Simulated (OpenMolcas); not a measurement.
Ni⁴⁺: multiconfigurational calculation

Ni⁴⁺, among 5 point charges of −1.6 e at 1.83 Å, square pyramid (C4v), axial distortion 0.88, whose field is part of the energies. Computed at this level: state-averaged SS-CASPT2, IPEA shift 0.25, imaginary shift 0.1 hartree, closed shells 3s 3p correlated, active space 6 electrons in the shell 3d, basis ANO-RCC-VTZP, DKH2 scalar Hamiltonian, spin-orbit coupling by RASSI with atomic mean-field integrals (OpenMolcas).

**The input**
```
&GATEWAY
Coord
1

Ni 0.0 0.0 0.0
Basis=ANO-RCC-VTZP
Group=NoSym
NoMove
AngMom=0.0 0.0 0.0
AMFI
XField
5 Angstrom 0
1.830000 0.000000 0.000000 -1.600000
0.000000 1.830000 0.000000 -1.600000
-1.830000 0.000000 0.000000 -1.600000
0.000000 -1.830000 0.000000 -1.600000
0.000000 0.000000 1.610400 -1.600000
&SEWARD
&RASSCF
FileOrb=start.orb
Symmetry=1
Spin=5
nActEl=6 0 0
Inactive=9
Ras2=5
CIRoot=5 5 1
SDav=5
CIMx=300
Iter=120 100
PrWF=0.3
OrbListing=Nothing
MaxOrb=0
>>> COPY $Project.JobIph JOB001
&RASSCF
FileOrb=start.orb
Symmetry=1
Spin=3
nActEl=6 0 0
Inactive=9
Ras2=5
CIRoot=45 45 1
SDav=45
CIMx=300
Iter=120 100
PrWF=0.3
OrbListing=Nothing
MaxOrb=0
>>> COPY $Project.JobIph JOB002
&RASSCF
FileOrb=start.orb
Symmetry=1
Spin=1
nActEl=6 0 0
Inactive=9
Ras2=5
CIRoot=50 50 1
SDav=50
CIMx=300
Iter=120 100
PrWF=0.3
OrbListing=Nothing
MaxOrb=0
>>> COPY $Project.JobIph JOB003
&RASSI
NrOfJobIphs=3 5 45 50
1 2 3 4 5
1 2 3 4 5 6 7 8 9 10 11 12 13 14 15 16 17 18 19 20 21 22 23 24 25 26 27
28 29 30 31 32 33 34 35 36 37 38 39 40 41 42 43 44 45
1 2 3 4 5 6 7 8 9 10 11 12 13 14 15 16 17 18 19 20 21 22 23 24 25 26 27
28 29 30 31 32 33 34 35 36 37 38 39 40 41 42 43 44 45 46 47 48 49 50
IphNames
JOB001
JOB002
JOB003
EJob
SpinOrbit
DIPRint=1.0
SOCoupling=1000.0
Subsets=2
Property=9
'ANGMOM' 1 'ANGMOM' 2 'ANGMOM' 3 'MLTPL  1' 1 'MLTPL  1' 2 'MLTPL  1' 3
'AMFI' 1 'AMFI' 2 'AMFI' 3
SOProperty=3
'ANGMOM' 1 'ANGMOM' 2 'ANGMOM' 3
>>> COPY JOB001 $Project.JobIph
&CASPT2
Multistate=5 1 2 3 4 5
NoMult
Frozen=5
IPEA=0.25
Imaginary=0.1
MaxIter=60
WThr=0.0 0.3 0.05
PrWF=0.5
NoMix
>>> COPY JOB002 $Project.JobIph
&CASPT2
Multistate=45 1 2 3 4 5 6 7 8 9 10 11 12 13 14 15 16 17 18 19 20 21 22
23 24 25 26 27 28 29 30 31 32 33 34 35 36 37 38 39 40 41 42 43 44 45
NoMult
Frozen=5
IPEA=0.25
Imaginary=0.1
MaxIter=60
WThr=0.0 0.3 0.05
PrWF=0.5
NoMix
>>> COPY JOB003 $Project.JobIph
&CASPT2
Multistate=50 1 2 3 4 5 6 7 8 9 10 11 12 13 14 15 16 17 18 19 20 21 22
23 24 25 26 27 28 29 30 31 32 33 34 35 36 37 38 39 40 41 42 43 44 45 46
47 48 49 50
NoMult
Frozen=5
IPEA=0.25
Imaginary=0.1
MaxIter=60
WThr=0.0 0.3 0.05
PrWF=0.5
NoMix
```

The file start.orb holds starting orbitals from an earlier step. A driver script formed the levels outside the program, from RASSI's spin-orbit matrix and the CASPT2 energies (for multi-state variants, the effective Hamiltonian), averaged over the components of each term or state. The log and the time are those of the CASPT2 step.

Hardware: 1 CPU thread, shared host.

Run as:
```bash
OMP_NUM_THREADS=1 MOLCAS_MEM=1689 MOLCAS_PROJECT=a pymolcas a.inp > a.log  # once for each step of the input, in one work folder
```

**Log (extracts)**
```
--- CASPT2 ---
Orbital specifications:
      -----------------------

      Symmetry species                           1
                                                 a
      Frozen orbitals                            5
      Inactive orbitals                          4
      Active orbitals                            5
      Secondary orbitals                        45
      Deleted orbitals                           0
      Number of basis functions                 59
Type of calculation                        SS-CASPT2
      Fock operator                              state-specific
      IPEA shift                                 0.25
      Real shift                                 0.00
      Imaginary shift                            0.10
      The input orbitals will be transformed to quasi-canonical
Reference energy:       -1524.5907104756
      E2 (Non-variational):      -0.4579374370
      Shift correction:          -0.0000470317
      E2 (Variational):          -0.4579844687
      Total energy:           -1525.0486949443
      Residual norm:              0.0000008814
      Reference weight:           0.96061
      Contributions to the CASPT2 correlation energy
      Active & Virtual Only:         -0.1247420653
      One Inactive Excited:          -0.2341151624
      Two Inactive Excited:          -0.0990802093
Reference energy:       -1524.5907104756
      E2 (Non-variational):      -0.4579318686
      Shift correction:          -0.0000470352
      E2 (Variational):          -0.4579789038
      Total energy:           -1525.0486893794
      Residual norm:              0.0000008830
      Reference weight:           0.96061
      Contributions to the CASPT2 correlation energy
      Active & Virtual Only:         -0.1247431062
      One Inactive Excited:          -0.2341085572
      Two Inactive Excited:          -0.0990802052
::    CASPT2 Root  1     Total energy:  -1525.04869494
::    CASPT2 Root  2     Total energy:  -1525.04868938
::    CASPT2 Root  3     Total energy:  -1525.04367370
::    CASPT2 Root  4     Total energy:  -1525.03926447
::    CASPT2 Root  5     Total energy:  -1525.02916096
--- CASPT2 ---
Orbital specifications:
      -----------------------

      Symmetry species                           1
                                                 a
      Frozen orbitals                            5
      Inactive orbitals                          4
      Active orbitals                            5
      Secondary orbitals                        45
      Deleted orbitals                           0
      Number of basis functions                 59
Type of calculation                        SS-CASPT2
      Fock operator                              state-specific
      IPEA shift                                 0.25
      Real shift                                 0.00
      Imaginary shift                            0.10
      The input orbitals will be transformed to quasi-canonical
Reference energy:       -1524.4594714327
      E2 (Non-variational):      -0.4653488721
      Shift correction:          -0.0000469861
      E2 (Variational):          -0.4653958582
      Total energy:           -1524.9248672909
      Residual norm:              0.0000002560
      Reference weight:           0.96009
      Contributions to the CASPT2 correlation energy
      Active & Virtual Only:         -0.1266480684
      One Inactive Excited:          -0.2448350851
      Two Inactive Excited:          -0.0938657186
Reference energy:       -1524.4594714327
      E2 (Non-variational):      -0.4653488731
      Shift correction:          -0.0000469861
      E2 (Variational):          -0.4653958592
      Total energy:           -1524.9248672919
      Residual norm:              0.0000002560
      Reference weight:           0.96009
      Contributions to the CASPT2 correlation energy
      Active & Virtual Only:         -0.1266480695
      One Inactive Excited:          -0.2448350850
      Two Inactive Excited:          -0.0938657186
::    CASPT2 Root  1     Total energy:  -1524.92486729
::    CASPT2 Root  2     Total energy:  -1524.92486729
::    CASPT2 Root  3     Total energy:  -1524.92168309
::    CASPT2 Root  4     Total energy:  -1524.92095950
::    CASPT2 Root  5     Total energy:  -1524.92017409
::    CASPT2 Root  6     Total energy:  -1524.92017409
::    CASPT2 Root  7     Total energy:  -1524.91995902
::    CASPT2 Root  8     Total energy:  -1524.91824989
::    CASPT2 Root  9     Total energy:  -1524.91824989
::    CASPT2 Root 10     Total energy:  -1524.91636476
::    CASPT2 Root 11     Total energy:  -1524.91582358
::    CASPT2 Root 12     Total energy:  -1524.91926445
::    CASPT2 Root 13     Total energy:  -1524.91926445
::    CASPT2 Root 14     Total energy:  -1524.91838130
::    CASPT2 Root 15     Total energy:  -1524.90946674
::    CASPT2 Root 16     Total energy:  -1524.90751728
::    CASPT2 Root 17     Total energy:  -1524.90751728
::    CASPT2 Root 18     Total energy:  -1524.90380134
::    CASPT2 Root 19     Total energy:  -1524.90637791
::    CASPT2 Root 20     Total energy:  -1524.90731465
::    CASPT2 Root 21     Total energy:  -1524.90731465
::    CASPT2 Root 22     Total energy:  -1524.89456076
::    CASPT2 Root 23     Total energy:  -1524.89364275
::    CASPT2 Root 24     Total energy:  -1524.89364275
::    CASPT2 Root 25     Total energy:  -1524.88984018
::    CASPT2 Root 26     Total energy:  -1524.88779539
::    CASPT2 Root 27     Total energy:  -1524.88510820
::    CASPT2 Root 28     Total energy:  -1524.88510820
::    CASPT2 Root 29     Total energy:  -1524.88567018
::    CASPT2 Root 30     Total energy:  -1524.88511629
--- CASPT2 ---
Orbital specifications:
      -----------------------

      Symmetry species                           1
                                                 a
      Frozen orbitals                            5
      Inactive orbitals                          4
      Active orbitals                            5
      Secondary orbitals                        45
      Deleted orbitals                           0
      Number of basis functions                 59
Type of calculation                        SS-CASPT2
      Fock operator                              state-specific
      IPEA shift                                 0.25
      Real shift                                 0.00
      Imaginary shift                            0.10
      The input orbitals will be transformed to quasi-canonical
Reference energy:       -1524.3971497823
      E2 (Non-variational):      -0.4615628682
      Shift correction:          -0.0000424827
      E2 (Variational):          -0.4616053509
      Total energy:           -1524.8587551332
      Residual norm:              0.0000000845
      Reference weight:           0.96145
      Contributions to the CASPT2 correlation energy
      Active & Virtual Only:         -0.1261208970
      One Inactive Excited:          -0.2417978096
      Two Inactive Excited:          -0.0936441616
Reference energy:       -1524.3943729593
      E2 (Non-variational):      -0.4664401727
      Shift correction:          -0.0000457890
      E2 (Variational):          -0.4664859617
      Total energy:           -1524.8608589211
      Residual norm:              0.0000001468
      Reference weight:           0.96033
      Contributions to the CASPT2 correlation energy
      Active & Virtual Only:         -0.1272406656
      One Inactive Excited:          -0.2477055504
      Two Inactive Excited:          -0.0914939567
::    CASPT2 Root  1     Total energy:  -1524.85875513
::    CASPT2 Root  2     Total energy:  -1524.86085892
::    CASPT2 Root  3     Total energy:  -1524.86085892
::    CASPT2 Root  4     Total energy:  -1524.85773933
::    CASPT2 Root  5     Total energy:  -1524.85751072
::    CASPT2 Root  6     Total energy:  -1524.85751072
::    CASPT2 Root  7     Total energy:  -1524.85651860
::    CASPT2 Root  8     Total energy:  -1524.85663515
::    CASPT2 Root  9     Total energy:  -1524.85534681
::    CASPT2 Root 10     Total energy:  -1524.85431685
::    CASPT2 Root 11     Total energy:  -1524.84843378
::    CASPT2 Root 12     Total energy:  -1524.84843378
::    CASPT2 Root 13     Total energy:  -1524.85352388
::    CASPT2 Root 14     Total energy:  -1524.84552469
::    CASPT2 Root 15     Total energy:  -1524.84532068
::    CASPT2 Root 16     Total energy:  -1524.84532068
::    CASPT2 Root 17     Total energy:  -1524.84589262
::    CASPT2 Root 18     Total energy:  -1524.84894064
::    CASPT2 Root 19     Total energy:  -1524.84693201
::    CASPT2 Root 20     Total energy:  -1524.84183737
::    CASPT2 Root 21     Total energy:  -1524.84023978
::    CASPT2 Root 22     Total energy:  -1524.84023978
::    CASPT2 Root 23     Total energy:  -1524.82579586
::    CASPT2 Root 24     Total energy:  -1524.82833336
::    CASPT2 Root 25     Total energy:  -1524.82096134
::    CASPT2 Root 26     Total energy:  -1524.82096134
::    CASPT2 Root 27     Total energy:  -1524.81726925
::    CASPT2 Root 28     Total energy:  -1524.80802491
::    CASPT2 Root 29     Total energy:  -1524.78396833
::    CASPT2 Root 30     Total energy:  -1524.78396833
```

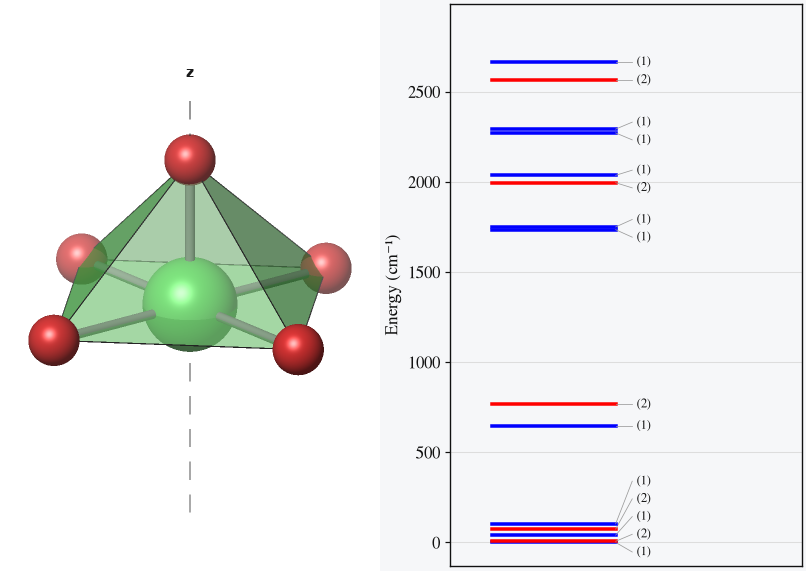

**Figure 1.** Ni⁴⁺ (3d⁶) among 5 point charges of −1.6 e at 1.83 Å, arranged as: square pyramid (C4v), axial distortion 0.88, with its levels. Labels give the representation in O, Td, D4 or D3 as the site allows (double group for half-integer spin) where it could be assigned and, in brackets, the degeneracy; spin-free states, where drawn, share the zero of the spin-orbit levels. The ground level is non-degenerate, 100 % from states of spin multiplicity 5. The next level lies at 6.0 cm⁻¹.

**Results in brief**

- outcome: converged
- energy of the lowest spin-free term: −1525.04869 hartree
- energy of the lowest spin-orbit level: −1525.05118 hartree
- CASPT2 correlation energy: −0.4580 hartree
- largest spread among components of a term: 1.2 cm⁻¹
- lowest reference weight: 0.950
- wall time: 24 s

**Notes**

To bear in mind: point charges lack covalency, field too small at true ligand charges; small active space favours high spin, ground spin may be wrong.
